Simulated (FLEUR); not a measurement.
# Energy of Br along an even scaling of the cell

System: Br (I4/mmm, 1 atom in the cell).
Method: Kohn-Sham DFT of a periodic cell, PBE, all-electron, no spin polarisation (FLEUR MaX-R8.1 (later development tree)).

The 7 runs differ only in the geometry, by an even scaling of the cell at fixed fractional positions. The structure derives from a Materials Project entry.

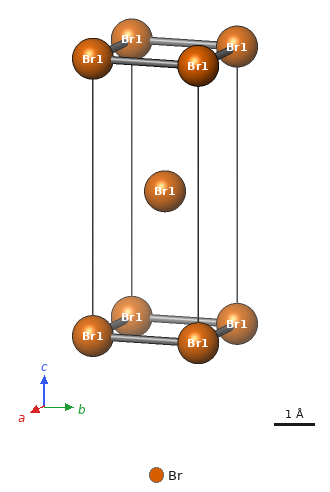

Figure 1. The structure of run 4 (ball-and-stick view of the cell 2 times as large as that of the calculation, set on its symmetry axes, seen slightly off an axis; atoms are numbered from 1 in the order of the input).

### Input of run 4
```
<?xml version="1.0" encoding="UTF-8" standalone="no"?>
<fleurInput fleurInputVersion="0.39">
   <comment>
      Br                                                                                                  
   </comment>
   <calculationSetup>
      <cutoffs Kmax="4.1" Gmax="12.7" GmaxXC="12.7" numbands="0"/>
      <scfLoop itmax="60" minDistance="0.00001" maxIterBroyd="15" imix="Anderson" alpha="0.05" precondParam="0.0" spinf="2.0" sdNocoIR="T"/>
      <coreElectrons ctail="T" frcor="F" kcrel="0" coretail_lmax="0"/>
      <xcFunctional name="pbe" relativisticCorrections="F"/>
      <magnetism jspins="1"/>
      <soc l_soc="F" theta="0.0" phi="0.0" spav="F"/>
      <expertModes spex="0" secvar="F"/>
      <geometryOptimization l_f="T" forcealpha="1.0" forcemix="BFGS" epsdisp="0.0005" epsforce="0.0002"/>
      <ldaU l_linMix="F" mixParam="0.05" spinf="1.0"/>
   </calculationSetup>
   <cell>
      <bzIntegration valenceElectrons="17.0" mode="hist" fermiSmearingEnergy="0.00183747">
         <kPointListSelection listName="default-1"/>
         <!-- k-points included here -->
         <xi:include xmlns:xi="http://www.w3.org/2001/XInclude" href="kpts.xml"> </xi:include>
      </bzIntegration>
      <!-- symmetry operations included here -->
      <xi:include xmlns:xi="http://www.w3.org/2001/XInclude" href="sym.xml"> </xi:include>
      <bulkLattice scale="1.0">
         <bravaisMatrix>
            <row-1>   -2.6900094630898961     2.6900094630898961     6.7605280352992834</row-1>
            <row-2>    2.6900094630898961    -2.6900094630898961     6.7605280352992834</row-2>
            <row-3>    2.6900094630898961     2.6900094630898961    -6.7605280352992834</row-3>
         </bravaisMatrix>
      </bulkLattice>
   </cell>
   <atomSpecies>
      <species name="Bromine (Br)" element="Br" atomicNumber="35">
         <mtSphere radius="2.44" gridPoints="823" logIncrement="0.015"/>
         <atomicCutoffs lmax="10" lnonsphr="8"/>
         <electronConfig flipSpins="F">
            <coreConfig>(1s1/2) (2s1/2) (2p1/2) (2p3/2) (3s1/2) (3p1/2) (3p3/2)</coreConfig>
            <valenceConfig>(3d3/2) (3d5/2) (4s1/2) (4p1/2) (4p3/2)</valenceConfig>
            <stateOccupation state="(4p1/2)" spinUp="0.833333" spinDown="0.833333"/>
            <stateOccupation state="(4p3/2)" spinUp="1.666667" spinDown="1.666667"/>
         </electronConfig>
         <energyParameters s="4" p="4" d="4" f="4"/>
         <lo type="SCLO" l="2" n="3" eDeriv="0"/>
         <lo type="SCLO" l="2" n="3" eDeriv="1"/>
         <lo type="SCLO" l="0" n="4" eDeriv="2"/>
         <lo type="SCLO" l="1" n="4" eDeriv="2"/>
         <lo type="SCLO" l="3" n="4" eDeriv="2"/>
      </species>
   </atomSpecies>
   <atomGroups>
      <atomGroup species="Bromine (Br)">
         <relPos label="                   1">.0000000000 .0000000000 .0000000000</relPos>
         <force calculate="T" relaxXYZ="TTT"/>
      </atomGroup>
   </atomGroups>
   <output dos="F" band="F" slice="F">
      <checks vchk="F" cdinf="F"/>
      <bandDOS minEnergy="-.5*Htr" maxEnergy="0.5*Htr" sigma="0.015" storeEVData="T"/>
      <vacuumDOS vacdos="F" integ="F" star="F" nstars="0" locx1="0.0" locy1="0.0" locx2="0.0" locy2="0.0" nstm="0" tworkf="0.0"/>
      <unfoldingBand unfoldBand="F" supercellX="1" supercellY="1" supercellZ="1"/>
      <plotting iplot="0" polar="F">
         <plot TwoD="T" vec1="  1.0  0.0  0.0" vec2="  0.0  1.0  0.0" vec3="  0.0  0.0  1.0" zero="  0.0  0.0  0.0" file="plot"/>
      </plotting>
      <chargeDensitySlicing numkpt="0" minEigenval="0.0" maxEigenval="0.0" nnne="0" pallst="F"/>
      <specialOutput eonly="F"/>
      <moessbauerParams electricFieldGradient="T" isomerShift="T" coreHyperfine="T" valenceHyperfine="T"/>
      <magneticCircularDichroism mcd="F" energyLo="-10.0" energyUp="0.0"/>
   </output>
  <!-- We include the file relax.xml here to enable relaxations (see documentation) -->
  <xi:include xmlns:xi="http://www.w3.org/2001/XInclude" href="relax.xml"> <xi:fallback/> </xi:include>
</fleurInput>
```

Command:
```bash
inpgen -f crystal.txt -profile fastHighL; fleur_MPI
```

Lattice vectors (Å) and fractional positions of run 4:
```
  -1.423492    1.423492    3.577517
   1.423492   -1.423492    3.577517
   1.423492    1.423492   -3.577517
Br  0.000000  0.000000  0.000000
```

Run 5 has the same physical settings and fractional positions; its lattice vectors (Å) are:
```
  -1.432919    1.432919    3.601210
   1.432919   -1.432919    3.601210
   1.432919    1.432919   -3.601210
```

### Results, with one run withheld

```tsv
run	volume per atom (Å³)	free energy per atom, from the lowest run given (meV)
1	27.257	34.80
2	27.837	21.44
3	28.417	11.65
4	28.997	5.04
5	29.577	?
6	30.157	0.00
7	30.737	0.97
```

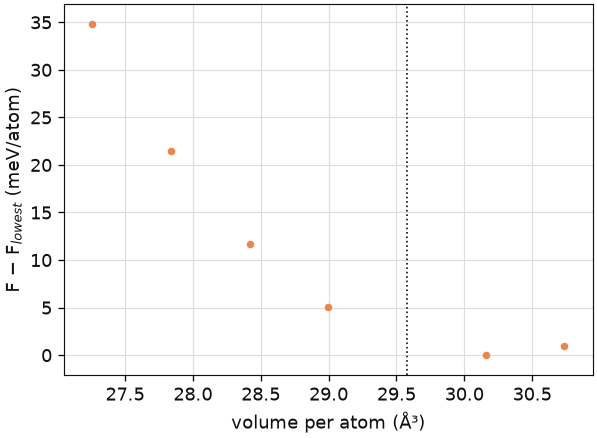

Figure 2. Free energy per atom of the runs given; the dotted line marks run 5.

Estimate the energy of run 5 from the others.

A cubic polynomial in V^(−2/3) (the Birch–Murnaghan form), fitted to the 6 runs given, misses them by under 0.01 meV per atom. With x = V^(−2/3) − 0.10629 Å⁻², it reads F = 6.3591 + 4091.5 x + 6.6795e+05 x² + 3.3083e+06 x³ (meV per atom). At run 5 it gives 1.26 meV per atom, and the run itself gives 1.26. The fit has its minimum at 30.183 Å³ per atom, where V d²F/dV² gives 32 GPa. Cell shape and fractional positions are held, so this is the stiffness under even scaling; the relaxed bulk modulus wasn't computed and can be far lower in a crystal of layers, chains or molecules like this one.

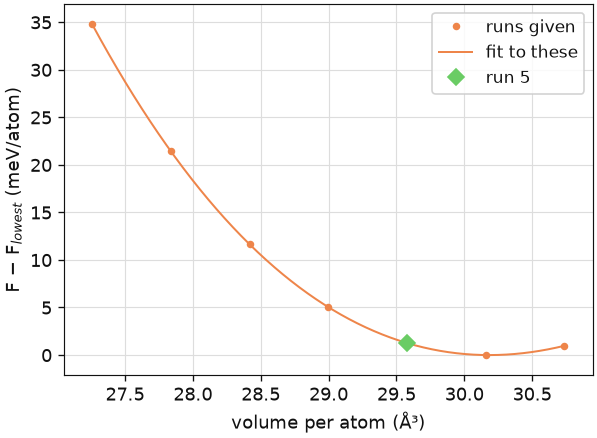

Figure 3. The fit and the withheld run.

### Output (run 5)
```
Welcome to FLEUR        (www.flapw.de)
      MaX-Release 8.1          (www.max-centre.eu)

 ========== k-point set info ==========
 Selected k-point list: default-1
 k-point list type: mesh
 13 x 13 x 13
 Number of k points: 196

 ------------Calculation Setup---------------------------
 Number of MPI-tasks      :            1
 Number of PE/node        :            1
 Number of OMP-threads    :            1
 Most efficient MPI parallelization for:
           1           2           4           7          14          28          49          98         196
 Additional eigenvalue parallelization possible
 Number of basis functions:          277
 Approximate size of matrices (H+S) per k-point:         0.001 GB
 --------------------------------------------------------

 Iteration:     1   Distance:       3.62303932 me/bohr^3

 Iteration:     2   Distance:       3.41166766 me/bohr^3

 Iteration:     3   Distance:       0.57205069 me/bohr^3

 Iteration:     4   Distance:       0.14561972 me/bohr^3

 Iteration:     5   Distance:       0.12746214 me/bohr^3

 Iteration:     6   Distance:       0.01155054 me/bohr^3

 Iteration:     7   Distance:       0.00184668 me/bohr^3

 Iteration:     8   Distance:       0.00179298 me/bohr^3

 Iteration:     9   Distance:       0.00014514 me/bohr^3

 Iteration:    10   Distance:       0.00007613 me/bohr^3

 Iteration:    11   Distance:       0.00001153 me/bohr^3

 Iteration:    12   Distance:       0.00000087 me/bohr^3

 ********************************************************************
 Run finished successfully
 Stop message:
   all done
 ********************************************************************
```

Notes: The cell holds an odd number of electrons but the run has no spin polarisation, so it comes out as a metal.

Wall times: PBE equation of state (6 runs), 40 to 49 s each; PBE single point, 94 s. They ran on one thread of Arm Neoverse V1. This isn't a like-for-like benchmark. The hosts were shared with other jobs.
